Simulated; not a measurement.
# Charge state 0 of V_O (site 2) in NbPO5 (P4/nmm), part 2 of 2

How does the lattice of NbPO5 (P4/nmm) respond to V_O (site 2) at charge 0, and which states lie at the filling edge? The model is a cell of 56 host atoms with 1 O taken out.

Plane-wave PAW DFT, PBEsol; relaxation and single points of a defect supercell.

So far: Starting point; Relaxing the atoms, PBEsol.

## Step 3: Single point

Level of this step: plane-wave PAW DFT, PBEsol; single point of a neutral defect supercell on the structure relaxed with PBEsol.

This run also reports how far each state near the gap is spread.

The input, q0.point/input.yaml:

```yaml
crystal:
  checkpoint: "../q0.relax.run"
  host: checkpoint
basis:
  ecutwfc: 420
  xc_grid: 2
hamiltonian:
  xc: pbesol
kpoints:
  mp_grid: { grid: [1, 1, 1], shift: [0.25, 0.25, 0.25] }
scf:
  occupations: { method: fixed }
  max_iter: 80
output:
  forces: true
  eigenvalues: true
  charged_corrections:
    epsilon: [4.22, 4.22, 4.06]
    static_epsilon: [14.19, 14.19, 7.81]
    defect_position: [0.25, 0.25, 0.599823]
  eigenstates: { localisation: true }
  populations: true
  band_densities: [{ bands: [v1, v1] }, { bands: [c1, c1] }]
  write_density: true
  write_potential: true
  volumetric_format: npy
checkpoint:
  read: "../q0.relax.run"
  write: "../q0.point.run"
  compress: false
  write_wavefunctions: false
  write_every: 100000
```

On the command line:

```
dft run input.yaml --threads 2 --pin off --max-ram 3768MiB --backend cpu --events-out ev --progress --plain --runs-dir out
```

Numbers of over 12 decimals in the logs are rounded to 6 here.

The log of the run:

```text
[...]
crystal.checkpoint: the structure is that of <dir>, a `relax` run, at its step 9: its result, under pbesol at a charge of 0 e; 55 atoms read, 0 with a starting moment; crystal.structure_sha256 for this input is
[...]
Crystal: 55 atoms, lattice volume = 677.447 Å³
Basis set: ecut = 420 eV, 13311 PW (Γ), exchange–correlation on 128×128×120 points (8 copies of the dense FFT grid, shifted against one another)
Bands: 244, of which v1, the nominal top of the filled ones, is band 189 counted from 1 (188 counted from 0)
Symmetry: 1 space group operations
[...]
k-points: 1
[...]
Stability of the state it starts from, as read at its close in the unpolarized treatment: not read negative (Ritz values of 1 − χ₀K, real part plus size of imaginary part, from 1.1 to 1.2, by its mixing steps under no symmetry)
[...]
SCF iter   1: F=—  HF=-63792.472398 eV  |F-HF|=—  |Δ(HF+E_count)|=         —  Δρ=2.63e-6  dr2=5.22e-8  ethr=4.37e-11  ⟨swp⟩=3.0  Hψ=595  notcnv=0
[...]
SCF iter   2: F=-63792.472398 eV  HF=-63792.472398 eV  |F-HF|=4.57e-9  |Δ(HF+E_count)|=   1.75e-9  Δρ=1.47e-6  dr2=1.88e-8  ethr=1.38e-11  ⟨swp⟩=10.0  Hψ=1460  notcnv=0
SCF 1 converged in 2 iterations: F = -63792.472398 eV  dr2 = 1.88e-8
[...]
SCF converged after 2 iterations
Free energy (F): -63792.472398 eV
[...]
Internal energy: -63792.472398 eV  (E = F + TS)
E sigma→0 (E₀):  -63792.472398 eV
Fermi energy:    8.590671 eV
[...]
--- Forces (eV/Å), atoms counted from 1 ---
  atom   1  Nb    -0.00044262    -0.00143586     0.00065027
  atom   2  Nb     0.00086227     0.00231898     0.00301196
  atom   3  Nb    -0.00341767     0.00373707     0.00537217
  [... 5 atoms left out ...]
  atom   9  O     -0.00037562    -0.00085713    -0.00246502
  [... 1 atom left out ...]
  atom  11  O      0.00250532    -0.00101304    -0.00123892
  [... 5 atoms left out ...]
  atom  17  O      0.00196337    -0.00086743    -0.00096652
  [... 1 atom left out ...]
  atom  19  O     -0.00035802    -0.00035388    -0.00236851
  [... 11 atoms left out ...]
  atom  31  Nb     0.00033290     0.00346039    -0.01185958
  [... 5 atoms left out ...]
  atom  37  O      0.00068206    -0.00651990     0.00748000
  [... 1 atom left out ...]
  atom  39  O     -0.00007943     0.00881658    -0.00021951
  [... 4 atoms left out ...]
  atom  44  O      0.00903574    -0.00238079     0.00319984
  [... 1 atom left out ...]
  atom  46  O     -0.01040703    -0.00328923     0.00262072
  [... 9 atoms left out ...]
  max |Σ_I F_I| component: 1.09e-4 eV/Å
--- Band table (eV) ---
[...]
--- Löwdin populations: 55 sites ---
  site symbol       q [e]
     0     Nb     11.4447
     1     Nb     11.4446
     2     Nb     11.8330
  [... 5 atoms left out ...]
     8      O      6.6601
  [... 1 atom left out ...]
    10      O      6.6543
  [... 5 atoms left out ...]
    16      O      6.6568
  [... 1 atom left out ...]
    18      O      6.6566
  [... 11 atoms left out ...]
    30     Nb     11.5638
  [... 5 atoms left out ...]
    36      O      6.6911
  [... 1 atom left out ...]
    38      O      6.6934
  [... 4 atoms left out ...]
    43      O      6.6931
  [... 1 atom left out ...]
    45      O      6.6932
  [... 9 atoms left out ...]
  spilling = 0.011063 (of n_electrons = 378.000000)
--- Band densities, each state counted as filled ---
  window                                       electrons  max residual (eV)  cut levels
  bands: [v1, v1]                               2.000000             2.9e-9           0
  bands: [c1, c1]                               2.000000             2.3e-4           0
```

It took 16 s on 2 threads of Arm Neoverse V2, shared host; peak memory 1.1 GiB.

States next to the filling edge at the first k-point, on the run's own zero (eigenstates.tsv). The participation number counts the atoms that a state is spread over, of 55; bands count from 0.

```csv
spin,band,energy (eV),occupation,participation,largest share on,share
both,183,5.191,2.00,28.8,O13,0.06
both,184,5.194,2.00,26.2,O40,0.07
both,185,5.221,2.00,30.8,O52,0.05
both,186,5.294,2.00,31.8,O22,0.05
both,187,5.356,2.00,23.4,O39,0.06
both,188,8.591,2.00,2.9,Nb3,0.57
both,189,8.835,0.00,7.6,Nb2,0.21
both,190,8.890,0.00,5.6,Nb4,0.39
both,191,8.977,0.00,7.0,Nb3,0.34
both,192,9.043,0.00,6.4,Nb32,0.36
both,193,9.108,0.00,6.7,Nb30,0.26
```

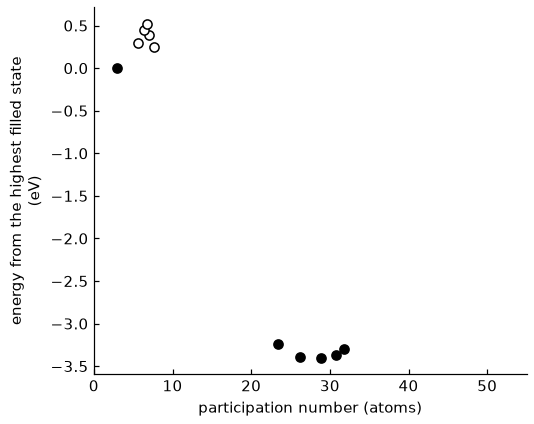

States next to the filling edge at the first k-point: energy against spread. Filled marks are occupied, open marks empty.

Under PBEsol at one point at (¼, ¼, ¼), the highest filled state is spread over 3 of 55 atoms, and the lowest empty one, 0.24 eV above it, is spread over 8 of 55 atoms.

Valence electrons by atom (Löwdin), nearest atoms first, with the excess over far atoms of the same element, which can also hold differences between inequivalent host sites (the log counts sites from 0):

```csv
atom,distance from the centre (Å),electrons,excess
Nb3,1.70,11.833,0.386
Nb31,2.23,11.564,0.117
O9,2.76,6.660,0.026
O11,2.78,6.654,0.020
O17,2.78,6.657,0.022
O19,2.78,6.657,0.022
O39,2.82,6.693,0.059
O44,2.82,6.693,0.059
```

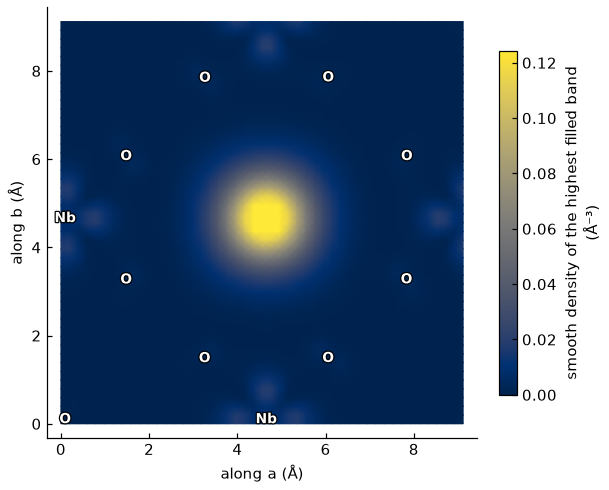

Smooth density of the highest filled band in the ab plane at fractional z = 0.606, through the centre, with atoms of Nb and O within 0.45 Å of it.

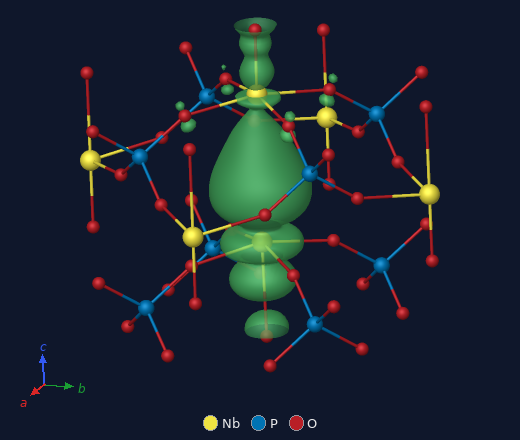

Surface of smooth density of the highest filled band = 0.03 Å⁻³, which holds about 70 % of the integral of its size. Atoms within 5.5 Å of the centre are drawn.

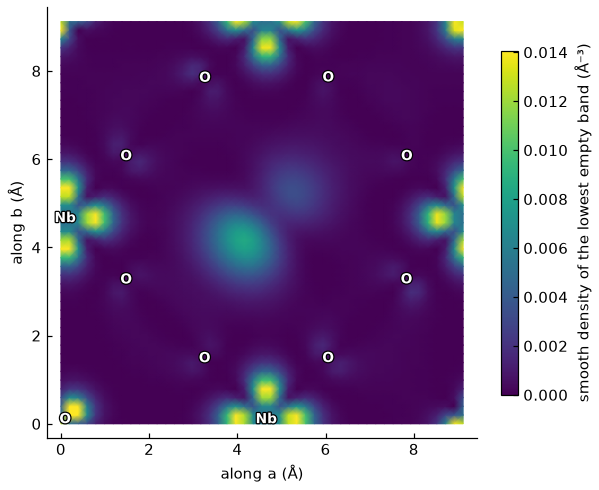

Smooth density of the lowest empty band in the ab plane at fractional z = 0.606, through the centre, with atoms of Nb and O within 0.45 Å of it.

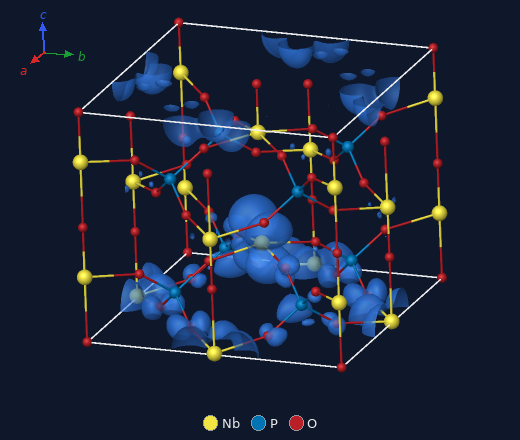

Surface of smooth density of the lowest empty band = 0.015 Å⁻³, which holds about 70 % of the integral of its size.

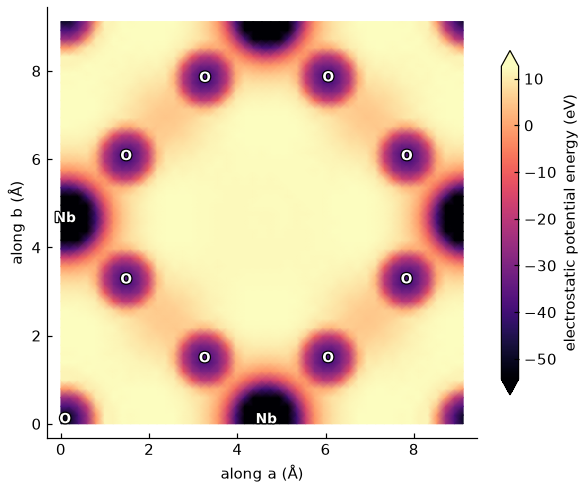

Electrostatic potential energy in the ab plane at fractional z = 0.606, through the centre, with atoms of Nb and O within 0.45 Å of it. With pseudopotentials it is smooth inside the atoms' cores, unlike the true potential.

From the caveats of place-levels on the PBEsol run of this state at one point at (¼, ¼, ¼), each cut to its opening words:

- charge 0: its alignment with the host at atomic sites is doubtful: the mean over the far sites moves by +0.0717 eV from their farther parts to their nearer, more than [...]

## Step 4: Results

| Quantity | Value |
| --- | --- |
| charge | 0 |
| total moment | none, the run has no spin polarisation |
| energy gained in the first finished relaxation of this state as set up | 0.90 eV, from the randomly displaced start |
| largest displacement from the ideal sites | 0.12 Å |
| atoms nearest to the centre | Nb 1.70, Nb 2.23, O 2.76, O 2.78, O 2.78, O 2.78, O 2.82, O 2.82, O 2.82, O 2.83 Å |
| highest filled state at the first k-point | spread over 3 of 55 atoms |
| lowest empty state at the first k-point | 0.24 eV above it, spread over 8 of 55 atoms |

**Reading.** At charge 0 the cell relaxes by 0.90 eV from its start (a figure that depends in part on that start) in its first finished relaxation; after the last one (PBEsol) atoms stand up to 0.12 Å from the ideal sites; at the first k-point the highest filled state is spread over 3 of 55 atoms and the lowest empty one lies 0.24 eV above it. place-levels (PBEsol) holds charge 0 at 0 μB, and puts (+1/0) at 3.38 eV (no change of the lowest state) and (0/−1) at 2.65 eV (no change of the lowest state) above the valence top, with a gap of 3.28 eV. The energy fell by 0.900 eV from the randomly displaced start; against the sites as typed, O13 ends farthest off, by 0.12 Å, once the mean shift is taken out. Filled and empty levels lie under 1 eV apart, and no spin-polarised run was made, so a triplet could lie lower. Keep in mind: one k-point off the zone centre stands for the whole zone; the images are only 8.1 Å apart; PBEsol makes the gap too small and tends to spread out bound carriers.

[Logs are printed without paths, hosts, clocks, repeated set-up lines and the standing remarks that a program may print on its own settings, such as how far it seeks lower states.]

[Hosts, paths, dates, database ids (printed as entryN), source tags and the programs' standing remarks are cut or masked in the printed files.]

[A defect's name tells the site on which it was built; relaxed atoms can leave that site.]

[For some hosts the program warned that the k-mesh of the response run may be too coarse for force constants and the static dielectric constant; such warnings are not shown here.]
